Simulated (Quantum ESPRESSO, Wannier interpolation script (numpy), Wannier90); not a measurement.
# SiRu: spin Hall conductivity from Wannier functions, part 3 of 3

Aim: the intrinsic spin Hall conductivity of SiRu and its change with filling.

Quantum ESPRESSO and Wannier90; PBE, plane waves, spinors with spin–orbit coupling; Wannier interpolation.

So far. Step 8 (Sums over the zone): The model follows the run's bands within 1.5 eV of the Fermi energy to 21 meV r.m.s. and 90 meV at worst, inside the 50 and 400 meV that were set as limits. Step 8 (Sums over the zone): On the meshes from coarse to fine the spin Hall component z:xy at 300 K reads 318, 334 and 340 (hbar/e) S/cm. The last step changes it by about 2 %, so at the Fermi energy the sum has settled for this model.

**9. Spin Hall conductivity by postw90**

Level of this step: PBE plane-wave DFT on spinors with spin-orbit coupling, PseudoDojo norm-conserving fully relativistic potentials; Wannier interpolation, rigid bands, intrinsic parts (Wannier90).

postw90 gives one component by its own formula, as a check of size and sign.

w.win reads:

```
(the same file with)
berry = true
berry_task = shc
shc_method = qiao
berry_kmesh = 20 20 20
shc_alpha = 1
shc_beta = 2
shc_gamma = 3
kubo_adpt_smr = false
kubo_smr_fixed_en_width = 0.05
fermi_energy_min = 18.6176
fermi_energy_max = 20.6176
fermi_energy_step = 0.1
```

The run is started by

```bash
> OMP_NUM_THREADS=1 mpirun -n 4 postw90.x w > shc.out
```

What it wrote:

```text
[excerpt: banners, tables of k-points and intermediate centres left out]
                                    SYSTEM
                                    ------
                              Lattice Vectors (Ang)
                    a_1     2.916124   0.000000   0.000000
                    a_2     0.000000   2.916124   0.000000
                    a_3     0.000000   0.000000   2.916124
                   Unit Cell Volume:      24.79808  (Ang^3)
                        Reciprocal-Space Vectors (Ang^-1)
                    b_1     2.154636   0.000000   0.000000
                    b_2     0.000000   2.154636   0.000000
                    b_3     0.000000   0.000000   2.154636
 *----------------------------------------------------------------------------*
 |   Site       Fractional Coordinate          Cartesian Coordinate (Ang)     |
 +----------------------------------------------------------------------------+
 | si   1   0.50000   0.50000   0.50000   |    1.45806   1.45806   1.45806    |
 | ru   1   0.00000   0.00000   0.00000   |    0.00000   0.00000   0.00000    |
 *----------------------------------------------------------------------------*
 *-------------------------------- POSTW90 -----------------------------------*
 |  Number of Wannier Functions               :                26             |
 |  Number of electrons per state             :                 1             |
 |  Scissor shift applied to conduction bands :             0.000             |
 |  Number of valence bands                   :       not defined             |
 |  Fermi energy     :      21 steps from   18.618 to   20.618 eV             |
 |  Output verbosity (1=low, 5=high)          :                 1             |
 |  Timing Level (1=low, 5=high)              :                 1             |
[... cut ...]
 +----------------------------------------------------------------------------+
 | Completeness relation is fully satisfied [Eq. (B1), PRB 56, 12847 (1997)]  |
 +----------------------------------------------------------------------------+
 |                  b_k Vectors (Ang^-1) and Weights (Ang^2)                  |
 |                  ----------------------------------------                  |
 |            No.         b_k(x)      b_k(y)      b_k(z)        w_b           |
 |            ---        --------------------------------     --------        |
 +----------------------------------------------------------------------------+
 |                           b_k Directions (Ang^-1)                          |
 |                           -----------------------                          |
 |            No.           x           y           z                         |
 |            ---        --------------------------------                     |
 +----------------------------------------------------------------------------+
 Reading restart information from file w.chk :
 written on   at 02:11:22 ... done
 Reading overlaps from w.mmn in get_AA_R
 Reading spin matrices from w.spn in get_SS_R : Created
 Reading spin matrices from w.spn in get_SHC_R : Created
 Reading overlaps from w.mmn in get_SHC_R
 Properties calculated in module  b e r r y
   * Spin Hall Conductivity
     Qiao's SHC (Phys.Rev.B 98.214402)
     Fermi energy scan
 Calculation started
   k-points       wall      diff
 Interpolation grid: 20 20 20
 Using fixed smearing
       fixed smearing width    0.050 eV
 Output data files related to Spin Hall conductivity:
   * w-shc-fermiscan.dat
 All done: postw90 exiting
```

T = 0 K, mesh [20, 20, 20]. Table of spin Hall conductivity, z:xy by shift of the Fermi energy, zero at the Fermi energy typed for the model:

```
shift of the Fermi energy (eV)  spin Hall conductivity, z:xy ((hbar/e) S/cm)
                        -1.000                                           114
                        -0.900                                           300
                        -0.800                                           236
                        -0.700                                           188
                        -0.600                                           174
                        -0.500                                          -438
                        -0.400                                          -180
                        -0.300                                            64
                        -0.200                                            73
                        -0.100                                          75.3
                         0.000                                          68.1
                         0.100                                           528
                         0.200                                           116
                         0.300                                          65.1
                         0.400                                          -560
                         0.500                                          81.1
                         0.600                                          75.7
                         0.700                                            87
                         0.800                                          91.8
                         0.900                                           880
                         1.000                                          70.5
```

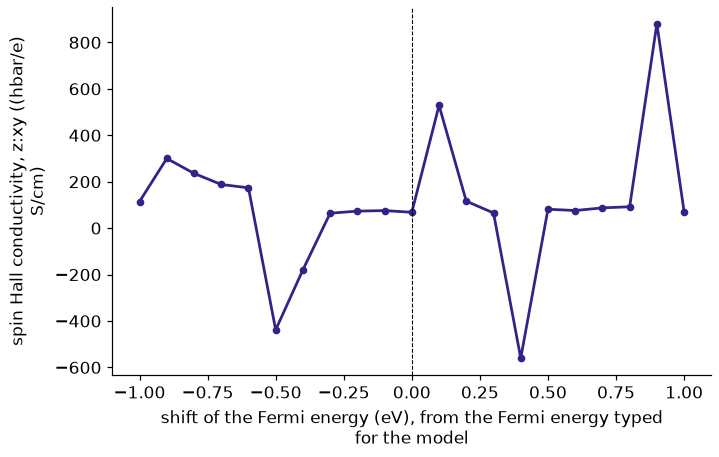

Spin Hall conductivity, z:xy against shift of the Fermi energy.

The scan is centred on the Fermi energy typed for the model. At zero temperature and on this coarse mesh it is a rough check: at zero shift it gives 68.1, and the dense sum at 300 K gave 340 for this component, at a Fermi energy moved by +244 meV. The two also damp close pairs of states differently (0.05 and 0.02 eV), which matters where spin–orbit splittings are that small.

**10. A check by hand**

The volume an atom is 12.40 Å³, and its cube root, d = 2.31 Å, serves as a length scale. One conductance quantum over that length gives (e²/h)/d = 3.874×10⁻⁵ S / 2.31×10⁻⁸ cm = 1677 S/cm. The computed 340 (ħ/e) × S/cm is 0.20 of that. For a sample with a resistivity of 50 μΩ cm (σ = 2×10⁴ S/cm, a value assumed for the example) the spin Hall angle, θ = (2e/ħ) σ_s/σ, would be 2 × 340/20000 = 3.4 %; authors who leave out the factor 2 quote half of that.

**11. Outcome**

```
spin Hall conductivity z:xy (spin:current,field) at 300 K : 340 (hbar/e) S/cm
Wannier functions                                         : 26, miss along the path 21 meV r.m.s. near the Fermi energy
```

The spin Hall conductivity z:xy is 340 (hbar/e) S/cm. Within ±1.0 eV this spin Hall component is largest in size, about 433, with the Fermi energy shifted by -0.05 eV; away from zero shift the mesh wasn't checked. Only the intrinsic part is computed; wherever there are carriers, scattering adds side-jump and skew parts of either sign. The cell comes from a database of computed structures and need not be a phase that has been made.

[Logs and program files are shortened in this print: banners, set-up blocks, solver, clock and traceback lines can be left out without a mark of their own.]

[Logs are printed without paths, hosts, clocks, repeated set-up lines and the standing remarks that a program may print on its own settings, such as how far it seeks lower states.]

[Hosts, paths, dates, database ids (printed as entryN), source tags and the programs' standing remarks are cut or masked in the printed files.]

[Where a cell is said to come from a database of computed structures, the database is the Materials Project.]

[Lattice constants of own cells that a recipe calls measured were typed without a cited source.]

[This study's Quantum ESPRESSO runs used version 7.5.]
